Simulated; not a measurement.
# Band-structure calculation of ZnNi

System: ZnNi (Pm-3m, 2 atoms in the cell).
Method: DFT r2SCAN, scalar-relativistic, plane waves, PAW, spin-polarised.

The structure derives from an entry of the Crystallography Open Database. Figures and captions count atoms from 1; the log counts them from 0 in places.

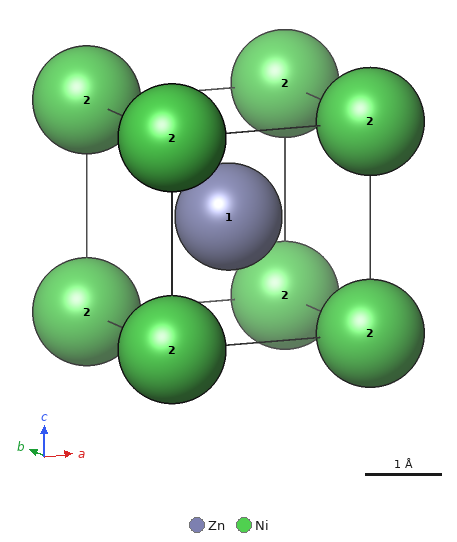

Fig. 1: The structure (spheres-only view of the cell of the calculation, seen slightly off an axis; atoms are numbered from 1 in the order of the input). An atom can appear more than once, as a periodic image.

### The input
```yaml
crystal:
  lattice:
    - [2.8498084399, 0.0, 0.0]
    - [0.0, 2.8498084399, 0.0]
    - [0.0, 0.0, 2.8498084399]
  atoms:
    - { symbol: Zn, position: [0.5, 0.5, 0.5] }
    - { symbol: Ni, position: [0.0, 0.0, 0.0], spin: 0.23 }
basis:
  ecutwfc: 500
kpoints:
  mp_grid: { grid: [14, 14, 14] }
  band_path:
    path:
      - [[0.0, 0.0, 0.0], [0.0, 0.5, 0.0], [0.5, 0.5, 0.0], [0.0, 0.0, 0.0], [0.5, 0.5, 0.5], [0.0, 0.5, 0.0]]
      - [[0.5, 0.5, 0.5], [0.5, 0.5, 0.0]]
    npoints: 14
hamiltonian:
  xc: r2scan
scf:
  occupations: { method: gaussian, width: 0.1 }
  n_extra_bands: 6
output:
  forces: true
  stress: true
  eigenvalues: true
  populations: true
  dos: { projected: true, de: 0.02, nscf_kmesh: { grid: [21, 21, 21] } }
  bader: true
magnetization:
  spin_polarized: true
checkpoint:
  read: start.run
  write: ck
  compress: false
  write_wavefunctions: false
  write_every: 100000
```

Run on 1 thread of Arm Neoverse V2, 24 GiB of memory available, shared host.

Command:
```bash
dft run input.yaml --threads 1 --pin off --max-ram 2560MiB --backend cpu --events-out ev --progress --plain --runs-dir out
```

### The program's output
```
scf.n_extra_bands = 6 over 15 filled bands (N_el = 30.0): the run solves 21 bands
Engine: dft, aarch64-unknown-linux-gnu
Pseudopotentials: kind: paw
Pseudopotential: Zn, paw, valence charge 12, recommended cutoff 500 eV (meta_gga), Zn.paw
Pseudopotential: Ni, paw, valence charge 18, recommended cutoff 500 eV (meta_gga), Ni.paw
Functional definition: r2SCAN
  parameter k0 = 0.174
  parameter k1 = 0.065
  parameter a1 = 4.9479
  exchange = r2scan_x(k0 = k0, k1 = k1, a1 = a1)
  correlation = r2scan_c
Crystal: 2 atoms, lattice volume = 23.144 Å³
Basis set: ecut = 500 eV, 587 PW (Γ), exchange–correlation on 96×96×96 points (64 copies of the dense FFT grid, shifted against one another)
Bands: 21, of which v1, the nominal top of the filled ones, is band 15 counted from 1 (14 counted from 0)
Symmetry: 48 space group operations
Space group: Pm-3m (ITA 221), of the structure as read, at distance tolerance 2.8e-5 Å
Magnetic group: BNS 221.92 (UNI 1594), of the structure as read, at distance tolerance 2.8e-5 Å
k-points: 120 of 2744
Non-local potential: Zn, projectors of the file, l = 0: 2, l = 1: 2, l = 2: 3, l = 3: 1
Non-local potential: Ni, projectors of the file, l = 0: 3, l = 1: 2, l = 2: 3, l = 3: 1
PAW form: soft (Blöchl's): semilocal exchange-correlation on the pseudo side does not see the compensation charge
PAW frozen core: Zn, regenerated for the run's functional (the file was generated under x = pbe(κ = 0.804, μ = 0.2195149727645171), c = pbe(β = 0.06672455060314922))
PAW frozen core: Ni, regenerated for the run's functional (the file was generated under x = pbe(κ = 0.804, μ = 0.2195149727645171), c = pbe(β = 0.06672455060314922))
PAW one-centre angular grid: Zn, 590 points (default); XC on 261 of its mesh's 2673 points in the sphere
PAW one-centre angular grid: Ni, 590 points (default); XC on 160 Gauss nodes
Initial density: read from a saved state, or passed on in memory by an earlier SCF of this step, an earlier step, the calling program or the single point that the run made first
Stability of the state it starts from, as read at its close in the collinear treatment: not read, because the mixer in use, unlike msr1, does not test its closes by its own steps (another_mixer); its run was given moments
Starting moments: Σ|m| = 0.23 μB on 1 of 2 sites; this step starts from the density that it was given
Initial wavefunctions: pseudopotential atomic-orbital guess
Functional: x = r2scan, c = r2scan; τ floored in thin density (d = 2e-4 eV/Å³)
iter 1 solved again at ethr=1.13e-7 eV; its pass at ethr=3.10e-3 eV (dr2=3.39e-5 eV) is discarded
SCF iter   1: F=—  HF=-9171.447318 eV  |F-HF|=—  |Δ(HF+E_count)|=         —  Δρ=1.48e-6 (↑1.12e-6 ↓1.48e-6)  dr2=8.45e-10  dr2_τ=1.45e-12  dr2_m=7.77e-12  M=0.193 μB ∫|m|=0.233 μB  β_m=1.20  ethr=1.13e-7  ⟨swp⟩=3.7  Hψ=39011  notcnv=0
eigensolver tolerance schedule: the retry pair's looser diagonalisation over-reported the residual by 40088.18 of it (diagonalisation noise at an unbounded share of the residual, at the tolerance the schedule requests for it); recorded, not acted on — ethr = c·dr2/N_el stays at c = 1.0e-1
preconditioner: auto → none  [metal: Δε(μ)=0.023 eV  Ē_g=14.889 eV  σ=0.100 eV  W_gap=0.13  n_scr=6 (ndim 8)  ℏωp=36.2 eV  f_vac=0.000  D(μ)=0.83/eV (n_scr^D=6)]
SCF iter   2: F=-9171.447318 eV  HF=-9171.447318 eV  |F-HF|=3.94e-9  |Δ(HF+E_count)|=   3.33e-8  Δρ=2.89e-6 (↑2.26e-6 ↓2.89e-6)  dr2=4.04e-9  dr2_τ=2.79e-12  dr2_m=2.44e-11  M=0.193 μB ∫|m|=0.233 μB  ethr=2.82e-12  ⟨swp⟩=7.6  Hψ=25776  notcnv=0
SCF 1 converged in 2 iterations: F = -9171.447318 eV  dr2 = 4.04e-9
  greatest PAW one-centre occupation: 1.002 electrons in one spin orbital (limit 2), on the Ni atom at site 1 (counted from 0), in its partial waves of l = 1
this state was not tested for a lower state beside it, because the mixer in use, unlike msr1, does not test its closes by its own steps (another_mixer; see scf.mixing.algorithm and scf.lower_state_search)
NSCF: frozen V_eff on 86 k-points
NSCF: frozen V_eff on 286 k-points
SCF converged after 2 iterations
Magnetization: 0.1933 μB (15.0967 up, 14.9033 down)
Absolute magnetization: 0.2334 μB (∫|ρ↑−ρ↓|, with the PAW one-centre terms)
Spin contamination: 0.0071 ħ² per cell (⟨S²⟩ above its minimum at these occupations)
Per-site moments (μB) at R_I (Å): [(-0.0047074375894726305, 1.0180526832599883), (0.2123704352932456, 1.0180526832599883)]
Free energy (F): -9171.447318 eV
Harris-Foulkes:  -9171.447318 eV  (|F-HF|=3.94e-9)
Internal energy: -9171.443173 eV  (E = F + TS)
E sigma→0 (E₀):  -9171.445246 eV
Entropy (-TS):   -0.004145 eV (-2.073 meV/atom)
Fermi energy:    15.705485 eV
--- Per-component energies (eV) ---
  E_band       = -242.461020
  E_kinetic    = 416.624982
  E_local      = -5050.702164  (includes V_loc(G=0)·N_el)
  E_nonlocal   = 1258.801390
  E_hartree    = 2133.246269
  E_xc         = -204.245982
  E_vxc        = -172.935872  (∫ρ·V_xc dr)
  E_paw        = -3494.715814  (= ΣΔE_a)
  E_vpaw       = -972.658615  (= ΣTr[D̂ρ^β])
  E_aug_tail   = 0.000213  (compensation charges beyond the density's cutoff)
  E_vtau       = 11.911923  (kinetic-family band-sum trace: ∫τ·v_τ [+ j·A + Jᵃ·Aᵃ] dr)
  E_ewald      = -4229.969381
  E_core_change = -0.482687  (= ΣΔE_core)
  E_smearing   = -0.004145  (= −TS)
  E_closure    = -0.000000  (closes the sum)
  Σ components = -9171.447318   (vs F -9171.447318, Δ=0.00e0)
--- Forces (eV/Å), atoms counted from 1 ---
  atom   1  Zn     0.00000000    -0.00000000    -0.00000000
  atom   2  Ni    -0.00000000    -0.00000000     0.00000000
  max |Σ_I F_I| component: 1.26e-29 eV/Å
--- Stress (GPa, compression-positive) ---
        0.022517       0.000000      -0.000000
        0.000000       0.022517       0.000000
        0.000000       0.000000       0.022517
  P = ⅓ Tr σ = 0.0225 GPa (0.225 kbar)
--- Band table (eV; the first three rows and the last of 240) ---
  k-point 0 ↑: bands = ["-91.1205", "-50.0444", "-50.0444", "-50.0444", "4.8608", "7.6693", "7.6693", "8.5820", "8.5820", "8.5820", "13.1250", "13.1250", "14.5520", "14.5520", "14.5520", "23.4575", "23.4575", "23.4575", "28.8466", "28.8466", "31.8250"]
  k-point 1 ↑: bands = ["-91.1204", "-50.0457", "-50.0443", "-50.0443", "4.9647", "7.6834", "7.6939", "8.5719", "8.5719", "8.5869", "13.1177", "13.1324", "14.5029", "14.5029", "14.5474", "22.5416", "23.6290", "23.6290", "28.8888", "29.5135", "32.2911"]
  k-point 2 ↑: bands = ["-91.1202", "-50.0494", "-50.0440", "-50.0440", "5.2725", "7.7233", "7.7658", "8.5435", "8.5435", "8.6004", "13.0972", "13.1425", "14.3710", "14.3710", "14.5345", "20.7321", "24.1278", "24.1278", "29.0167", "30.3047", "33.9773"]
  k-point 119 ↓: bands = ["-90.7777", "-49.7356", "-49.7356", "-49.7356", "7.8564", "7.8564", "7.8564", "8.9292", "8.9292", "12.1751", "12.1751", "12.1751", "15.3467", "15.3467", "21.2948", "21.2986", "21.2986", "21.2986", "21.9913", "21.9913", "21.9913"]
--- Löwdin populations: 2 sites ---
  site symbol       q [e]    m [muB]
     0     Zn     11.1666    -0.0042
     1     Ni     18.1529     0.2116
  spilling = 0.022685 (of n_electrons = 30.000000)
--- Bader charges: 2 sites ---
  site symbol  charge [e]  shift [e]    m [muB]
     0     Zn      0.2319     0.0017    -0.0090
     1     Ni     -0.2319     0.0017     0.2023
  estimated error of the sums over rays = 3.6e-4 e
```

### File bader_charges.tsv
```
# site	symbol	x_ang	y_ang	z_ang	partial_charge_e	electrons	volume_ang3	relative_density_drop	shared_charge_e	partial_wave_shift_e	spin_moment_mub
# quadrature_error_electrons = 3.6e-4
0	Zn	1.4249	1.4249	1.4249	0.23186	29.76814	11.12	-	0.23186	0.00169	-0.00904
1	Ni	0.0000	0.0000	0.0000	-0.23186	28.23186	12.02	-	-0.23186	0.00169	0.20234
```

### File populations.tsv
```
# site	symbol	l	j	q_up	q_dn
# orbitals = lowdin
# n_electrons = 30.000000
# spilling = 0.022685
0	Zn	0_4S	-	0.601589	0.604839
0	Zn	2_3D	-	4.979592	4.980562
1	Ni	0_3S	-	0.998797	0.998802
1	Ni	0_4S	-	0.540872	0.516628
1	Ni	1_3P	-	2.999524	2.999510
1	Ni	2_3D	-	4.643038	4.455682
```

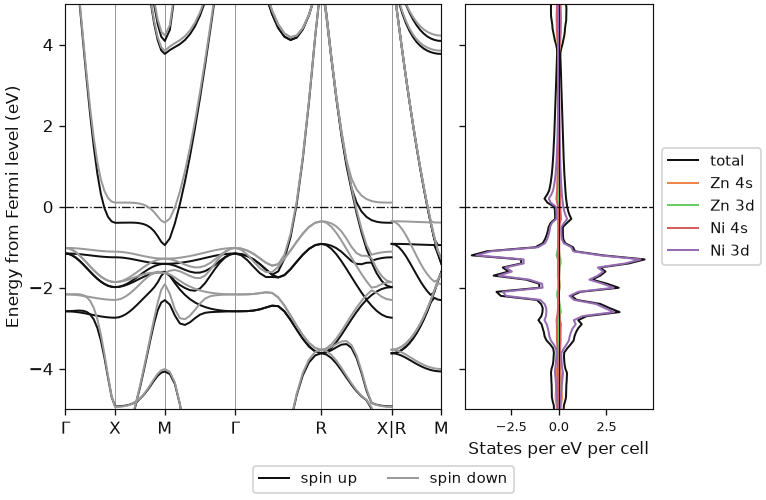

Fig. 2: Band structure along Γ–X–M–Γ–R–X|R–M and density of states (projected on Löwdin-orthogonalised atomic shells), with energies from the Fermi level. Bands cross the Fermi level: a metal at this level of theory.

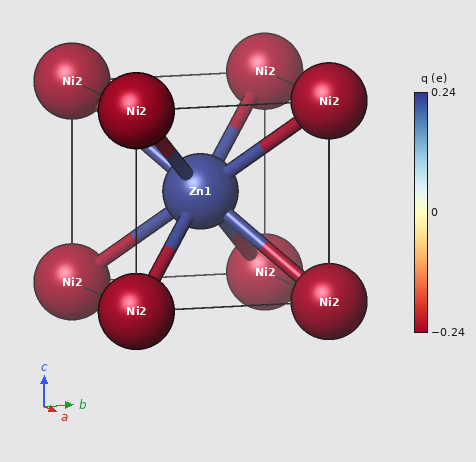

Fig. 3: Bader charges, as the colour of each atom (ball-and-stick view of the cell of the calculation, seen slightly off an axis; atoms are numbered from 1 in the order of the input). By element: Zn +0.23 and Ni −0.23 e.

### Key numbers

| quantity | value |
| --- | --- |
| outcome | converged |
| space group (tolerance 0.01 Å) | Pm-3m (221) |
| electrons treated | 30 |
| free energy | −9171.4473 eV |
| Fermi energy | 15.705 eV |
| gap on the k-point mesh | none (metallic) |
| net moment of the cell | 0.19 μB |
| integrated absolute moment | 0.23 μB |
| pressure | 0.02 GPa |
| largest force (length of the vector) | under 0.001 eV/Å |
| wall time | 47 s |
| peak memory | 0.46 GiB |

The electronic state found may not be the lowest one. Warnings of the run: the state was not tested for a lower one.
